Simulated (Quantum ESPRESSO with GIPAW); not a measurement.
# LiAlH4: how strain moves the 27Al line

GIPAW runs (PBEsol, plane-wave PAW from pslibrary 1.0.0 recipes, cutoffs 55 and 330 Ry, one 6×6×6 mesh for all shielding runs; Quantum ESPRESSO with GIPAW, a patched development version; no spin-orbit coupling, no macroscopic shape term) on LiAlH4, space group I4_1/a before straining. The cell below is strained along the z axis of the cell given, with the other two held, and the atoms are relaxed in pw.x at each strain, zero included.

```xyz
12
Lattice="-2.2879 2.2879 5.1091 2.2879 -2.2879 5.1091 2.2879 2.2879 -5.1091" Properties=species:S:1:pos:R:3 pbc="T T T"
Al    0.0000    0.0000    0.0000
Al    0.0000    2.2879    2.5545
Li    0.0000    0.0000    5.1091
Li    2.2879    0.0000    2.5545
H     1.1218   -0.7995    6.7973
H     1.1660    3.0874    1.6882
H     0.7995    3.4097   -0.8663
H     1.4884   -1.1218    4.2427
H     1.1660    0.7995    0.8663
H     1.1218    1.4884    5.9754
H     1.4884    1.1660   -1.6882
H     0.7995    1.1218    3.4209
```

The cell is a computed entry of the Materials Project; it need not be the form that is stable at ambient conditions.

The bonds are those of Al (atom 1; AlH4). One row is withheld.

```
strain (%)  mean bond (Å)  σ_iso Al (ppm)  σ_iso Li (ppm)  σ_iso H (ppm)  span Al (ppm)
      -1.5         1.6576          501.95          87.595         21.621           16.6
    -1.125         1.6577          500.88          87.587         21.640           17.3
     -0.75         1.6591               ?               ?              ?              ?
         0         1.6581          497.25          87.546         21.701           19.5
    +0.375         1.6589          496.52          87.549         21.705           20.0
     +0.75         1.6579          495.41          87.550         21.730           20.7
      +1.5         1.6580          493.50          87.548         21.759           21.8
```

**Task.** Fit σ_iso of Al against strain, judge whether a straight line is enough, and predict the withheld row at -0.75 %.

1. With n = 6: Σx = 0.000, Σy = 2985.51, Σx² = 6.4688, Σxy = -18.413.

2. Slope b = (nΣxy − ΣxΣy)/(nΣx² − (Σx)²) = -2.85 ppm per %, intercept a = (Σy − bΣx)/n = 497.58 ppm.

3. Residuals (run less line), in the order of the table: +0.10, +0.09, -0.33, +0.00, -0.04, +0.18 ppm. They show no clear bend at this precision, so the line is kept.

4. At -0.75 % (inside the fitted range) the line gives 499.72 ppm.

5. The run gives:

```
strain (%)  mean bond (Å)  σ_iso Al (ppm)  σ_iso Li (ppm)  σ_iso H (ppm)  span Al (ppm)
     -0.75         1.6591          499.92          87.572         21.648           18.0
```

Prediction less run: the line misses by -0.20 ppm. Stretching by 1 % deshields Al by about 2.8 ppm. The shift moves the opposite way, scaled by the slope of a reference line. Over the table σ of Li goes from 87.59 to 87.55 ppm, not steadily. Over the table σ of H goes from 21.62 to 21.76 ppm. Zero strain is the database's lattice with relaxed atoms, not this functional's rest cell, and neither cutoff nor mesh was tested for the slopes. The omitted shape term, common to all sites, changes with strain too. This build of gipaw.x prints that it is not audited and that its numbers are no references by themselves. The relaxations ran on cheaper settings and stop at small residual forces, which adds noise that small residuals can't be told from. 27Al is quadrupolar, so a real line also moves with the field gradient, which is not computed here.

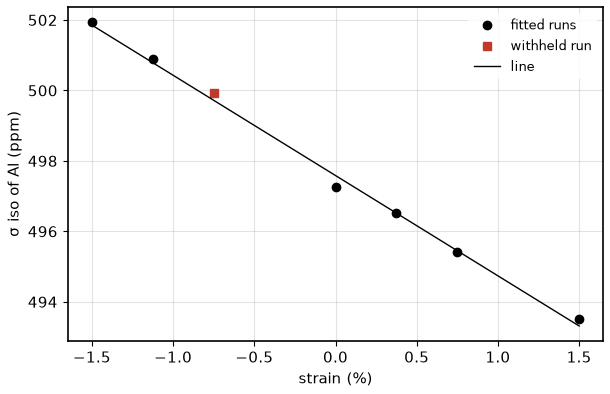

σ_iso of Al against strain.

Measured cost of this study's runs, whether or not they are used above (PBEsol, LiAlH4, 12 atoms, k-mesh 6×6×6, cutoff 55 Ry), all on 4 MPI ranks of Arm Neoverse V1, shared host:

| program | run | runs | wall time |
| --- | --- | --- | --- |
| Quantum ESPRESSO's pw.x | SCF | 7 | 33 to 36 s each |
| Quantum ESPRESSO's gipaw.x | NMR shieldings | 7 | 6.9 to 7.5 min each |

Each time is that of one step. Some steps read the files of earlier runs, which need not all be listed here.

[Banner, clock, file and message-heading lines were taken out of the pw.x and gipaw.x logs.]

[Logs are printed without paths, hosts, clocks, repeated set-up lines and the standing remarks that a program may print on its own settings, such as how far it seeks lower states.]

[Hosts, paths, dates, database ids (printed as entryN), source tags and the programs' standing remarks are cut or masked in the printed files.]

[This study's Quantum ESPRESSO runs used a patched development version (8.0dev).]
